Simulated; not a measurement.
# GeCN2: a relaxation

Aim: relax the cell and atoms of GeCN2.

Program: an electronic-structure code. Level of theory: DFT LDA, scalar-relativistic, plane waves, PAW. These are calculated values, not measurements.

1 further run of the same task is left out (set aside as unsound or not needed).

**1. The structure to begin with**

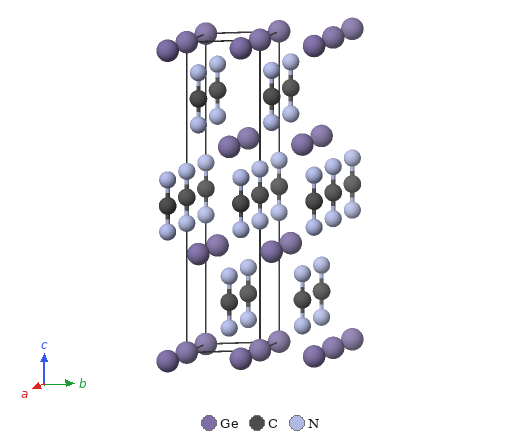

The starting structure, seen slightly off an axis (germanium purple, carbon dark grey, nitrogen light blue). 2×2×1 cells are drawn. Atoms on the faces are drawn again on the opposite ones. The cell drawn here is the conventional one.

Coordinates:

```cif
data_structure
_symmetry_space_group_name_H-M 'R-3m:H'
_symmetry_Int_Tables_number 166
_cell_length_a 3.5876
_cell_length_b 3.5876
_cell_length_c 14.7659
_cell_angle_alpha 90.000
_cell_angle_beta 90.000
_cell_angle_gamma 120.000
_cell_volume 164.59
loop_
_atom_site_label
_atom_site_type_symbol
_atom_site_symmetry_multiplicity
_atom_site_Wyckoff_symbol
_atom_site_fract_x
_atom_site_fract_y
_atom_site_fract_z
_atom_site_occupancy
Ge1 Ge 3 a 0.00000 0.00000 0.00000 1
C1 C 3 b 0.66667 0.33333 0.83333 1
N1 N 6 c 0.66667 0.33333 0.74943 1
```

Source of the structure: the Materials Project (structure only).

**2. Probe: one point at the start**

The input, input.yaml:

```yaml
crystal:
  lattice:
    - [1.7937903697, 1.0356453528, 4.9219572124]
    - [-1.7937903697, 1.0356453528, 4.9219572124]
    - [0.0, -2.0712907057, 4.9219572124]
  atoms:
    - { symbol: Ge, position: [0.0, 0.0, 0.0] }
    - { symbol: C, position: [0.5, 0.5, 0.5] }
    - { symbol: "N", position: [0.4160956, 0.4160956, 0.4160956] }
    - { symbol: "N", position: [0.5839044, 0.5839044, 0.5839044] }
basis:
  ecutwfc: 420
kpoints:
  mp_grid: { grid: [6, 6, 6] }
hamiltonian:
  xc: lda
scf:
  occupations: { method: gaussian, width: 0.1 }
output:
  forces: true
  stress: true
  eigenvalues: true
```

The log of the run, cut to the lines that bear on the results:

```text
Warning: RAYON_NUM_THREADS=1 ignored (pool sized by the plan → 1); use --threads N
[...]
Pseudopotentials: kind: paw
Pseudopotential: Ge, paw, valence charge 14, recommended cutoff 420 eV (normal), Ge.paw
Pseudopotential: C, paw, valence charge 4, recommended cutoff 420 eV (normal), C.paw
Pseudopotential: N, paw, valence charge 5, recommended cutoff 420 eV (normal), N.paw
Functional definition: SPW92
[...]
Crystal: 4 atoms, lattice volume = 54.862 Å³
Basis set: ecut = 420 eV, 1037 PW (Γ), FFT grids on a1−a3, a2−a3, a3
Bands: 18, of which v1, the nominal top of the filled ones, is band 14 counted from 1 (13 counted from 0)
Symmetry: 12 space group operations
Space group: R-3m (ITA 166), of the structure as read, at distance tolerance 3.8e-5 Å
k-points: 32 of 216
[...]
SCF iter   1: F=—  HF=-5205.116785 eV  |F-HF|=—  |Δ(HF+E_count)|=         —  Δρ=1.06e-2  dr2=8.29e-2  ethr=1.77e-3  ⟨swp⟩=5.3  Hψ=2724  notcnv=0
[...]
SCF iter   7: F=-5205.093278 eV  HF=-5205.093278 eV  |F-HF|=5.60e-9  |Δ(HF+E_count)|=   1.32e-8  Δρ=4.42e-6  dr2=6.75e-9  ethr=3.57e-10  ⟨swp⟩=6.0  Hψ=2618  notcnv=0
[...]
SCF converged after 7 iterations
Free energy (F): -5205.093278 eV
[...]
E sigma→0 (E₀):  -5205.093278 eV
Fermi energy:    6.282789 eV
[...]
--- Forces (eV/Å), atoms counted from 1 ---
  atom   1  Ge     0.00000000     0.00000000    -0.00000000
  atom   2  C      0.00000000     0.00000000     0.00000000
  atom   3  N     -0.00000000    -0.00000000     0.33406078
  atom   4  N      0.00000000     0.00000000    -0.33406078
[...]
--- Stress (GPa, compression-positive) ---
       -5.490841       0.000000       0.000000
        0.000000      -5.490841       0.000000
        0.000000       0.000000      -8.974071
  P = ⅓ Tr σ = -6.6519 GPa (-66.519 kbar)
--- Band table (eV; the first three rows and the last of 32) ---
  k-point 0: bands = ["-18.9379", "-18.9348", "-18.9348", "-18.9251", "-18.9251", "-13.1483", "-11.0484", "-4.8202", "0.4366", "0.6622", "0.6622", "3.7759", "3.9643", "3.9643", "8.2629", "9.0309", "9.0309", "10.5484"]
[...]
```

It took 1.6 s on 1 thread of an Arm CPU, shared host; peak memory 0.31 GiB.

The probe gives pressure -6.7 GPa, largest force 0.33 eV/Å, gap on this mesh 0.89 eV. The gap decides the next run's mesh: 9×9×9 points and a smearing of 0.02 eV.

**3. The relaxation**

Changes to input.yaml since step 2:

```diff
@@ -13,3 +13,3 @@
 kpoints:
-  mp_grid: { grid: [6, 6, 6] }
+  mp_grid: { grid: [9, 9, 9] }
 hamiltonian:
@@ -17,3 +17,3 @@
 scf:
-  occupations: { method: gaussian, width: 0.1 }
+  occupations: { method: gaussian, width: 0.02 }
 output:
@@ -22 +22,6 @@
   eigenvalues: true
+relax:
+  adjacent_minimum: "off"
+  f_tol: 0.005
+  max_steps: 80
+  cell: { stress_tol: 0.05 }
```

The log of the run:

```text
Warning: RAYON_NUM_THREADS=1 ignored (pool sized by the plan → 1); use --threads N
basis.fft_grid_basis auto: the FFT boxes are laid along the combinations [[1, 0, -1], [0, 1, -1], [0, 0, 1]] of the cell's own vectors, 3.588, 3.588 and 5.340 Å long. The dense box has 24×24×36 points. Along the cell's own vectors, as sized, it would have 36×36×36, 2.25 times as many. Of the 12 symmetry operations that the crystal satisfies within crystal.symmetry.tolerance (time reversal apart; of a slab, those that keep its plane) the dense box along the cell's own vectors carries 12, and the one as laid loses 8 of those. basis.fft_grid_basis: typed keeps the cell's own vectors: state it where this run's energies or levels are differenced outside the engine with another run's, or held beside a run that keeps those vectors.
Engine: dft, aarch64-unknown-linux-gnu
Pseudopotentials: kind: paw
Pseudopotential: Ge, paw, valence charge 14, recommended cutoff 420 eV (normal), Ge.paw
Pseudopotential: C, paw, valence charge 4, recommended cutoff 420 eV (normal), C.paw
Pseudopotential: N, paw, valence charge 5, recommended cutoff 420 eV (normal), N.paw
Functional definition: SPW92
  exchange = slater_x
  correlation = pw_c
Crystal: 4 atoms, lattice volume = 54.862 Å³
Basis set: ecut = 420 eV, 1037 PW (Γ), FFT grids on a1−a3, a2−a3, a3
Bands: 18, of which v1, the nominal top of the filled ones, is band 14 counted from 1 (13 counted from 0)
Symmetry: 12 space group operations
Space group: R-3m (ITA 166), of the structure as read, at distance tolerance 3.8e-5 Å
k-points: 85 of 729
Non-local potential: Ge, projectors of the file, l = 0: 2, l = 1: 2, l = 2: 3, l = 3: 1
Non-local potential: C, projectors of the file, l = 0: 2, l = 1: 2, l = 2: 1
Non-local potential: N, projectors of the file, l = 0: 2, l = 1: 2, l = 2: 1
PAW form: soft (Blöchl's): semilocal exchange-correlation on the pseudo side does not see the compensation charge
PAW frozen core: Ge, regenerated for the run's functional, and the local potential with it (the file was generated under x = pbe(κ = 0.804, μ = 0.2195149727645171), c = pbe(β = 0.06672455060314922))
PAW frozen core: C, regenerated for the run's functional, and the local potential with it (the file was generated under x = pbe(κ = 0.804, μ = 0.2195149727645171), c = pbe(β = 0.06672455060314922))
PAW frozen core: N, regenerated for the run's functional, and the local potential with it (the file was generated under x = pbe(κ = 0.804, μ = 0.2195149727645171), c = pbe(β = 0.06672455060314922))
PAW one-centre angular grid: Ge, 590 points (default); XC on 64 Gauss nodes
PAW one-centre angular grid: C, 110 points (default); XC on 64 Gauss nodes
PAW one-centre angular grid: N, 110 points (default); XC on 64 Gauss nodes
Initial density: superposition of atomic densities (neutral atoms: chi_scale 0, normalization atom), corrected by the library's trained network
Initial wavefunctions: pseudopotential atomic-orbital guess
Functional: x = slater, c = lda
SCF iter   1: F=—  HF=-5205.118291 eV  |F-HF|=—  |Δ(HF+E_count)|=         —  Δρ=1.07e-2  dr2=8.39e-2  ethr=1.77e-3  ⟨swp⟩=6.1  Hψ=7455  notcnv=0
preconditioner: auto → none  [insulator: Δε(μ)=0.868 eV  Ē_g=17.892 eV  σ=0.020 eV  W_gap=1.00  n_scr=14 (ndim 8)  ℏωp=26.5 eV  f_vac=0.084  D(μ)=0.00/eV (n_scr^D=0)  ε∞_Penn≈3.2]
SCF iter   2: F=—  HF=-5205.101088 eV  |F-HF|=—  |Δ(HF+E_count)|=   1.72e-2  Δρ=6.56e-3  dr2=2.11e-2  ethr=3.00e-4  ⟨swp⟩=2.2  Hψ=3072  notcnv=0
SCF iter   3: F=—  HF=-5205.094793 eV  |F-HF|=—  |Δ(HF+E_count)|=   6.30e-3  Δρ=1.71e-3  dr2=6.92e-4  ethr=7.54e-5  ⟨swp⟩=2.0  Hψ=2532  notcnv=0
SCF iter   4: F=—  HF=-5205.094660 eV  |F-HF|=—  |Δ(HF+E_count)|=   1.33e-4  Δρ=6.47e-4  dr2=2.44e-4  ethr=2.47e-6  ⟨swp⟩=2.1  Hψ=2248  notcnv=0
SCF iter   5: F=—  HF=-5205.094605 eV  |F-HF|=—  |Δ(HF+E_count)|=   5.55e-5  Δρ=1.59e-4  dr2=1.43e-5  ethr=8.73e-7  ⟨swp⟩=2.0  Hψ=2286  notcnv=0
SCF iter   6: F=—  HF=-5205.094602 eV  |F-HF|=—  |Δ(HF+E_count)|=   2.79e-6  Δρ=3.07e-5  dr2=4.29e-7  ethr=5.11e-8  ⟨swp⟩=2.1  Hψ=2059  notcnv=0
SCF iter   7: F=-5205.094602 eV  HF=-5205.094602 eV  |F-HF|=7.40e-9  |Δ(HF+E_count)|=   1.00e-9  Δρ=4.64e-6  dr2=7.26e-9  ethr=3.57e-10  ⟨swp⟩=6.0  Hψ=6903  notcnv=0
SCF 1 converged in 7 iterations: F = -5205.094602 eV  dr2 = 7.26e-9
relax step   1: F+E_penalty+E_count = -5205.09460214 eV  Δ(F+E_penalty+E_count) = +0.000e0 eV  max|allowed force component| = 3.317e-1 eV/Å  Δτ_max = 0.0000 Å  P = -6.663 GPa  Ω = 54.862 Å³  (7 SCF iters, dr2 threshold 1.00e-7 eV, accepted)
Crystal: 4 atoms, lattice volume = 50.394 Å³
Basis set: ecut = 420 eV, 989 PW (Γ), FFT grids on a1−a3, a2−a3, a3
Initial density: handed on by an earlier stage of this run
Initial wavefunctions: those handed on with the density
iter 1 solved again at ethr=1.40e-4 eV; its pass at ethr=3.10e-3 eV (dr2=3.91e-2 eV) is discarded
SCF iter   1: F=—  HF=-5205.216332 eV  |F-HF|=—  |Δ(HF+E_count)|=         —  Δρ=8.03e-3  dr2=3.97e-2  ethr=1.40e-4  ⟨swp⟩=1.0  Hψ=9521  notcnv=0
preconditioner: auto → none  [insulator: Δε(μ)=0.887 eV  Ē_g=18.316 eV  σ=0.020 eV  W_gap=1.00  n_scr=14 (ndim 8)  ℏωp=27.7 eV  f_vac=0.031  D(μ)=0.00/eV (n_scr^D=0)  ε∞_Penn≈3.3]
SCF iter   2: F=—  HF=-5205.202735 eV  |F-HF|=—  |Δ(HF+E_count)|=   1.36e-2  Δρ=4.16e-3  dr2=6.85e-3  ethr=1.40e-4  ⟨swp⟩=2.0  Hψ=2630  notcnv=0
SCF iter   3: F=—  HF=-5205.201277 eV  |F-HF|=—  |Δ(HF+E_count)|=   1.46e-3  Δρ=2.05e-3  dr2=2.54e-3  ethr=2.45e-5  ⟨swp⟩=2.0  Hψ=2636  notcnv=0
SCF iter   4: F=—  HF=-5205.200675 eV  |F-HF|=—  |Δ(HF+E_count)|=   6.02e-4  Δρ=4.40e-4  dr2=8.64e-5  ethr=9.08e-6  ⟨swp⟩=2.0  Hψ=2627  notcnv=0
SCF iter   5: F=—  HF=-5205.200663 eV  |F-HF|=—  |Δ(HF+E_count)|=   1.13e-5  Δρ=2.11e-4  dr2=1.04e-5  ethr=3.09e-7  ⟨swp⟩=2.0  Hψ=2095  notcnv=0
SCF iter   6: F=—  HF=-5205.200663 eV  |F-HF|=—  |Δ(HF+E_count)|=   3.73e-7  Δρ=5.27e-5  dr2=7.20e-7  ethr=3.70e-8  ⟨swp⟩=2.8  Hψ=2656  notcnv=0
SCF iter   7: F=-5205.200663 eV  HF=-5205.200663 eV  |F-HF|=7.28e-12  |Δ(HF+E_count)|=   9.06e-8  Δρ=9.59e-6  dr2=1.94e-8  ethr=1.43e-9  ⟨swp⟩=5.3  Hψ=6329  notcnv=0
SCF 2 converged in 7 iterations: F = -5205.200663 eV  dr2 = 1.94e-8
relax step   2: F+E_penalty+E_count = -5205.20066289 eV  Δ(F+E_penalty+E_count) = -1.061e-1 eV  max|allowed force component| = 2.677e-3 eV/Å  Δτ_max = 0.0132 Å  P = -0.025 GPa  Ω = 50.394 Å³  energy of the carried Pulay correction = +1.677e-2 eV  (7 SCF iters, dr2 threshold 4.00e-7 eV, accepted)
Crystal: 4 atoms, lattice volume = 50.172 Å³
Basis set: ecut = 420 eV, 977 PW (Γ), FFT grids on a1−a3, a2−a3, a3
iter 1 solved again at ethr=2.05e-6 eV; its pass at ethr=3.10e-3 eV (dr2=5.75e-4 eV) is discarded
SCF iter   1: F=—  HF=-5205.202460 eV  |F-HF|=—  |Δ(HF+E_count)|=         —  Δρ=1.34e-3  dr2=5.57e-4  ethr=2.05e-6  ⟨swp⟩=2.5  Hψ=9242  notcnv=0
preconditioner: auto → none  [insulator: Δε(μ)=0.847 eV  Ē_g=18.253 eV  σ=0.020 eV  W_gap=1.00  n_scr=14 (ndim 8)  ℏωp=27.7 eV  f_vac=0.043  D(μ)=0.00/eV (n_scr^D=0)  ε∞_Penn≈3.3]
SCF iter   2: F=—  HF=-5205.202363 eV  |F-HF|=—  |Δ(HF+E_count)|=   9.69e-5  Δρ=6.08e-4  dr2=1.97e-4  ethr=1.99e-6  ⟨swp⟩=2.0  Hψ=2455  notcnv=0
SCF iter   3: F=—  HF=-5205.202323 eV  |F-HF|=—  |Δ(HF+E_count)|=   4.05e-5  Δρ=3.73e-4  dr2=3.01e-5  ethr=7.04e-7  ⟨swp⟩=2.0  Hψ=2104  notcnv=0
SCF iter   4: F=—  HF=-5205.202319 eV  |F-HF|=—  |Δ(HF+E_count)|=   3.76e-6  Δρ=1.49e-4  dr2=6.46e-6  ethr=1.08e-7  ⟨swp⟩=2.0  Hψ=2238  notcnv=0
SCF iter   5: F=-5205.202318 eV  HF=-5205.202318 eV  |F-HF|=1.18e-8  |Δ(HF+E_count)|=   1.41e-6  Δρ=2.73e-5  dr2=1.32e-7  ethr=1.43e-9  ⟨swp⟩=4.0  Hψ=6125  notcnv=0
SCF 3 converged in 5 iterations: F = -5205.202318 eV  dr2 = 1.32e-7
relax step   3: F+E_penalty+E_count = -5205.20231775 eV  Δ(F+E_penalty+E_count) = -1.655e-3 eV  max|allowed force component| = 3.164e-2 eV/Å  Δτ_max = 0.0069 Å  P = +0.031 GPa  Ω = 50.172 Å³  energy of the carried Pulay correction = +1.764e-2 eV  (5 SCF iters, dr2 threshold 4.00e-7 eV, accepted)
[... 9 lines left out ...]
relax step   4: F+E_penalty+E_count = -5205.20229121 eV  Δ(F+E_penalty+E_count) = +2.654e-5 eV  max|allowed force component| = 5.133e-3 eV/Å  Δτ_max = 0.0019 Å  P = +0.012 GPa  Ω = 50.198 Å³  energy of the carried Pulay correction = +1.754e-2 eV  (5 SCF iters, dr2 threshold 6.26e-8 eV, accepted)
[... 7 lines left out ...]
relax step   5: F+E_penalty+E_count = -5205.20229248 eV  Δ(F+E_penalty+E_count) = -1.272e-6 eV  max|allowed force component| = 6.926e-4 eV/Å  Δτ_max = 0.0000 Å  P = +0.001 GPa  Ω = 50.198 Å³  energy of the carried Pulay correction = +1.754e-2 eV  (4 SCF iters, dr2 threshold 1.65e-9 eV, accepted)
[... 12 lines left out ...]
relax step   6: F+E_penalty+E_count = -5205.18987621 eV  Δ(F+E_penalty+E_count) = +1.242e-2 eV  max|allowed force component| = 3.106e-3 eV/Å  Δτ_max = 0.0000 Å  P = -0.355 GPa  Ω = 50.198 Å³  stress off target by 3.65e-1 GPa  SCF on the basis re-selected at this cell (its energy is not comparable with the rows above)  (8 SCF iters)
[... 11 lines left out ...]
relax step   7: F+E_penalty+E_count = -5205.19136100 eV  Δ(F+E_penalty+E_count) = -1.485e-3 eV  max|allowed force component| = 9.784e-4 eV/Å  Δτ_max = 0.0007 Å  P = +0.084 GPa  Ω = 49.903 Å³  energy of the carried Pulay correction = +1.215e-3 eV  (5 SCF iters, dr2 threshold 3.33e-7 eV, accepted)
[... 8 lines left out ...]
relax step   8: F+E_penalty+E_count = -5205.19119203 eV  Δ(F+E_penalty+E_count) = +1.690e-4 eV  max|allowed force component| = 2.081e-4 eV/Å  Δτ_max = 0.0004 Å  P = -0.001 GPa  Ω = 49.950 Å³  energy of the carried Pulay correction = +1.033e-3 eV  (4 SCF iters, dr2 threshold 3.58e-8 eV, accepted)
iter 1 solved again at ethr=3.08e-7 eV; its pass at ethr=3.10e-3 eV (dr2=8.61e-5 eV) is discarded
SCF iter   1: F=—  HF=-5205.190275 eV  |F-HF|=—  |Δ(HF+E_count)|=         —  Δρ=3.14e-5  dr2=8.79e-8  ethr=3.08e-7  ⟨swp⟩=3.1  Hψ=10922  notcnv=0
eigensolver tolerance schedule: the retry pair's looser diagonalisation over-reported the residual by 978.92 of it (diagonalisation noise at 0.11 of the residual, at the tolerance the schedule requests for it); recorded, not acted on — ethr = c·dr2/N_el stays at c = 1.0e-1
preconditioner: auto → none  [insulator: Δε(μ)=0.817 eV  Ē_g=18.269 eV  σ=0.020 eV  W_gap=1.00  n_scr=14 (ndim 8)  ℏωp=27.8 eV  f_vac=0.044  D(μ)=0.00/eV (n_scr^D=0)  ε∞_Penn≈3.3]
SCF iter   2: F=—  HF=-5205.190276 eV  |F-HF|=—  |Δ(HF+E_count)|=   4.35e-7  Δρ=1.53e-5  dr2=2.54e-8  ethr=3.14e-10  ⟨swp⟩=2.4  Hψ=2804  notcnv=0
SCF iter   3: F=—  HF=-5205.190276 eV  |F-HF|=—  |Δ(HF+E_count)|=   9.10e-9  Δρ=6.90e-6  dr2=4.82e-9  ethr=9.09e-11  ⟨swp⟩=2.0  Hψ=2057  notcnv=0
SCF iter   4: F=—  HF=-5205.190276 eV  |F-HF|=—  |Δ(HF+E_count)|=   2.28e-9  Δρ=7.30e-7  dr2=8.88e-11  ethr=1.72e-11  ⟨swp⟩=2.0  Hψ=2295  notcnv=0
SCF iter   5: F=-5205.190276 eV  HF=-5205.190276 eV  |F-HF|=3.73e-11  |Δ(HF+E_count)|=  7.28e-12  Δρ=2.57e-7  dr2=3.88e-11  ethr=1.00e-12  ⟨swp⟩=5.0  Hψ=5454  notcnv=0
SCF 9 converged in 5 iterations: F = -5205.190276 eV  dr2 = 3.88e-11
relax step   9: F+E_penalty+E_count = -5205.19027592 eV  Δ(F+E_penalty+E_count) = +9.161e-4 eV  max|allowed force component| = 1.405e-4 eV/Å  Δτ_max = 0.0000 Å  P = -0.018 GPa  Ω = 49.950 Å³  stress off target by 2.30e-2 GPa  SCF on the basis re-selected at this cell (its energy is not comparable with the rows above)  (5 SCF iters)
basis re-selected at this cell: Δ(F+E_penalty+E_count) = +9.161e-4 eV, ΔP = -0.017 GPa vs the last step (what re-selecting the basis moved, of the pressure what is left beyond the Pulay correction that the steps carried, after the strain that the cell walked since its last selection, with what the two solves' SCF thresholds leave and, on support functions, any second-order correction that the steps lacked; it is no measure of the basis error at this ecutwfc). This SCF's stress stands 2.30e-2 GPa from its target on what of the cell is left free (relax.cell.stress_tol is 5.00e-2 GPa) and its largest allowed force component is 1.40e-4 eV/Å (relax.f_tol is 5.00e-3 eV/Å): within both
SCF converged after 5 iterations
Free energy (F): -5205.190276 eV
Harris-Foulkes:  -5205.190276 eV  (|F-HF|=3.73e-11)
Internal energy: -5205.190276 eV  (E = F + TS)
E sigma→0 (E₀):  -5205.190276 eV
Fermi energy:    7.671666 eV
--- Per-component energies (eV) ---
  E_band       = -199.289825
  E_kinetic    = 458.568217
  E_local      = -3117.408469  (includes V_loc(G=0)·N_el)
  E_nonlocal   = 540.042581
  E_hartree    = 1271.308176
  E_xc         = -238.637413
  E_vxc        = -271.954832  (∫ρ·V_xc dr)
  E_paw        = -2262.169871  (= ΣΔE_a)
  E_vpaw       = -351.154185  (= ΣTr[D̂ρ^β])
  E_aug_tail   = 0.000506  (compensation charges beyond the density's cutoff)
  E_ewald      = -1859.025250
  E_core_change = 2.131247  (= ΣΔE_core)
  E_smearing   = -0.000000  (= −TS)
  E_closure    = -0.000000  (closes the sum)
  Σ components = -5205.190276   (vs F -5205.190276, Δ=0.00e0)
--- Forces (eV/Å), atoms counted from 1 ---
  atom   1  Ge     0.00000000     0.00000000    -0.00000000
  atom   2  C      0.00000000     0.00000000     0.00000000
  atom   3  N      0.00000000    -0.00000000     0.00014049
  atom   4  N     -0.00000000     0.00000000    -0.00014049
  max |Σ_I F_I| component: 1.85e-17 eV/Å
--- Stress (GPa, compression-positive) ---
       -0.023008       0.000000       0.000000
        0.000000      -0.023008      -0.000000
        0.000000      -0.000000      -0.008322
  P = ⅓ Tr σ = -0.0181 GPa (-0.181 kbar)
--- Band table (eV; the first three rows and the last of 85) ---
  k-point 0: bands = ["-17.6387", "-17.6387", "-17.6357", "-17.6186", "-17.6186", "-12.4755", "-10.3026", "-4.3390", "1.1744", "1.6137", "1.6137", "4.8724", "4.8724", "5.5313", "9.6866", "10.4260", "10.4260", "11.8568"]
  k-point 1: bands = ["-17.6407", "-17.6357", "-17.6335", "-17.6209", "-17.6190", "-12.4196", "-10.2800", "-4.2159", "1.1491", "1.2878", "1.5828", "4.4497", "4.6651", "5.4869", "9.8303", "10.2959", "10.6607", "12.6879"]
  k-point 2: bands = ["-17.6469", "-17.6288", "-17.6287", "-17.6248", "-17.6194", "-12.2734", "-10.2221", "-3.8596", "0.4013", "1.2260", "1.5115", "3.5956", "4.1978", "5.0854", "9.7612", "11.1544", "11.2085", "13.1531"]
  k-point 84: bands = ["-17.6409", "-17.6358", "-17.6332", "-17.6210", "-17.6190", "-12.1708", "-10.7520", "-3.3933", "0.1033", "1.2562", "1.5515", "4.1756", "4.7158", "6.9511", "8.4386", "10.8021", "11.3218", "12.6796"]
--- Relaxed structure (7 steps of the walk, 7 accepted, 2 SCFs on fresh bases) ---
  F+E_penalty+E_count = -5205.19027592 eV   max|allowed force component| = 1.405e-4 eV/Å   (the final SCF, on the basis selected at the relaxed cell)
  cell:  # Å, volume = 49.9500 Å³
    - [1.7226889806914014, 0.9945949467157296, 4.858822532449117]
    - [-1.7226889806914014, 0.9945949467157296, 4.858822532449117]
    - [7.802155407089355e-36, -1.989189893480818, 4.858822532439014]
  atoms:
    - { symbol: Ge, position: [1.847128403393707e-20, 1.8471284033936914e-20, 1.8471284033227525e-20] }
    - { symbol: C, position: [0.5, 0.5, 0.5] }
    - { symbol: N, position: [0.41551968275702234, 0.41551968275702234, 0.4155196827570224] }
    - { symbol: N, position: [0.5844803172429774, 0.5844803172429774, 0.5844803172429774] }
```

It took 31 s on 1 thread of an Arm CPU, shared host; peak memory 0.37 GiB.

Relaxation path:

```csv
step,energy from step 1 (eV/cell),largest force component (eV/Å),pressure (GPa),volume (Å³)
1,0.0000,0.3317,-6.66,54.86
2,-0.1061,0.0027,-0.03,50.39
3,-0.1077,0.0316,0.03,50.17
4,-0.1077,0.0051,0.01,50.20
5,-0.1077,0.0007,0.00,50.20
6,-0.0953,0.0031,-0.35,50.20
7,-0.0968,0.0010,0.08,49.90
8,-0.0966,0.0002,0.00,49.95
9,-0.0957,0.0001,-0.02,49.95
```

Step 1 is the start. Steps 6, 9 each repeat the geometry before them on a plane-wave basis chosen anew, so the energy can jump there without any move.

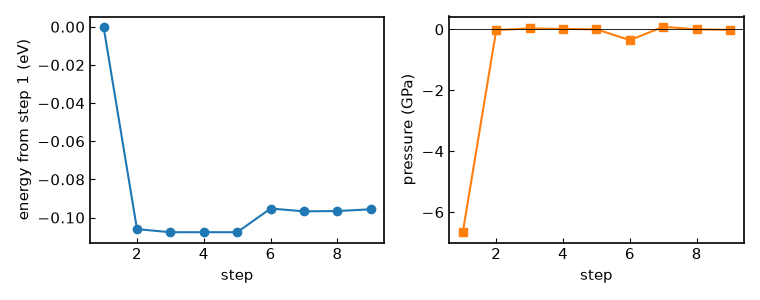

Energy and pressure along the relaxation.

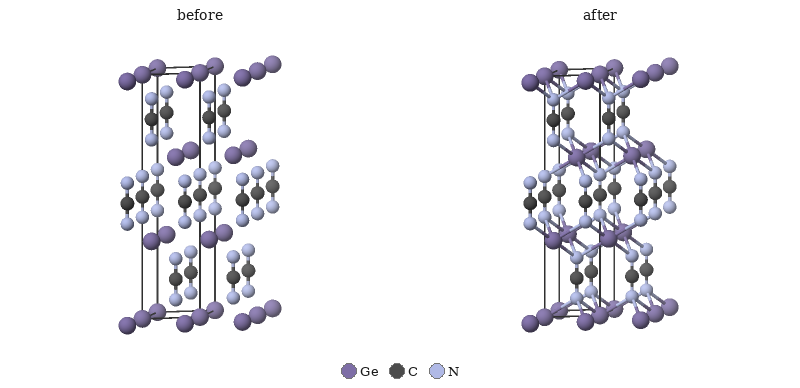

The structure before (left) and after (right) the relaxation, drawn at the same scale.

Lengths and angles in the start's conventional setting:

|  | before | after | change |
| --- | --- | --- | --- |
| a (Å) | 3.588 | 3.445 | -4.0 % |
| b (Å) | 3.588 | 3.445 | -4.0 % |
| c (Å) | 14.766 | 14.576 | -1.3 % |
| volume (Å³/atom) | 13.72 | 12.49 | -9.0 % |
| shortest distance (Å) | 1.239 | 1.231 | -0.6 % |
| space group (0.01 Å) | R-3m | R-3m | same |

The run keeps the 12 symmetry operations of the start, so it could not have lowered the symmetry.

[end of part 1 of 2]
